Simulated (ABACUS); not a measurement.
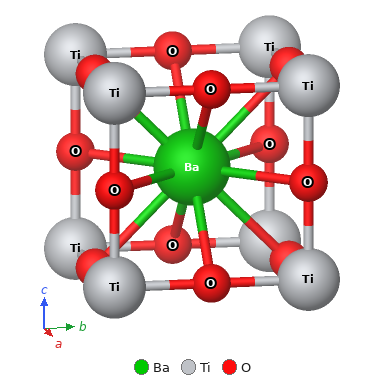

System: BaTiO₃, space group Pm-3m (No. 221). The picture shows the conventional cell.

Structure:
```
Ba Ti O
1.0
     4.00600    0.00000    0.00000
     0.00000    4.00600    0.00000
     0.00000    0.00000    4.00600
Ba Ti O
1 1 3
Cartesian
  2.0030 2.0030 2.0030
  0.0000 0.0000 0.0000
  0.0000 0.0000 2.0030
  0.0000 2.0030 0.0000
  2.0030 0.0000 0.0000
```

Computed with ABACUS 3.10.1: DFT in plane waves or numerical atomic orbitals with pseudopotentials, no spin polarisation; energies at scaled volumes of the given cell, shape and fractions fixed, counted from the fit's minimum, third-order Birch-Murnaghan fit. Level: PBEsol.

k mesh 6×6×6; occupations Fermi–Dirac; smearing width 0.05 eV; potentials SPMS ONCV 1.0 PBE; wave cutoff 1143 eV; density cutoff 4572 eV; program settings basis pw.

Predict the energy and pressure against volume. The volume takes the values 12.09, 12.60, 13.11, 13.63 Å³/atom.

A third-order Birch–Murnaghan fit gives V0 = 12.51 Å³/atom, B0 = 181 GPa and B′ = 4.5. The energy is 8.77 meV/atom at volume 12.09 Å³/atom and 47.94 meV/atom at 13.63 Å³/atom; the lowest computed point is at volume 12.60 Å³/atom (0.34 meV/atom). The pressure falls from 6.76 GPa at volume 12.09 Å³/atom to −12.76 GPa at 13.63 Å³/atom, and changes sign near 12.52 Å³/atom.

| volume (Å³/atom) | energy (meV/atom) | pressure (GPa) |
| --- | --- | --- |
| 12.09 | 8.77 | 6.76 |
| 12.60 | 0.34 | −1.27 |
| 13.11 | 14.96 | −7.66 |
| 13.63 | 47.94 | −12.76 |

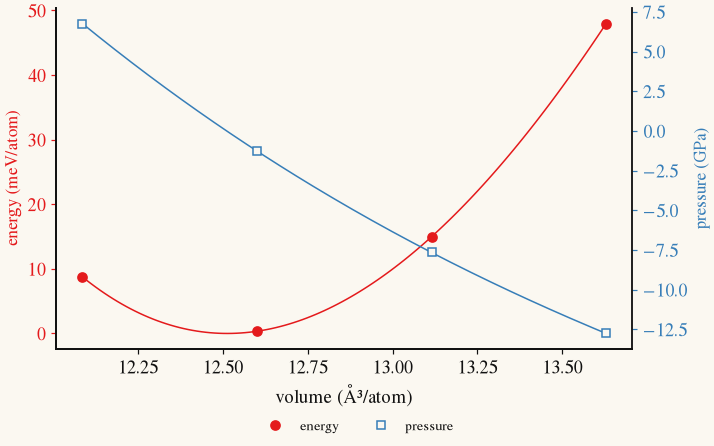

Time and hardware: 4 of the runs behind this (PBEsol equation of state; inputs of 5 atoms) took 12 to 14 s of wall time each, on 4 MPI ranks of Intel Xeon 6975P-C (Granite Rapids). The hosts were shared with other jobs.
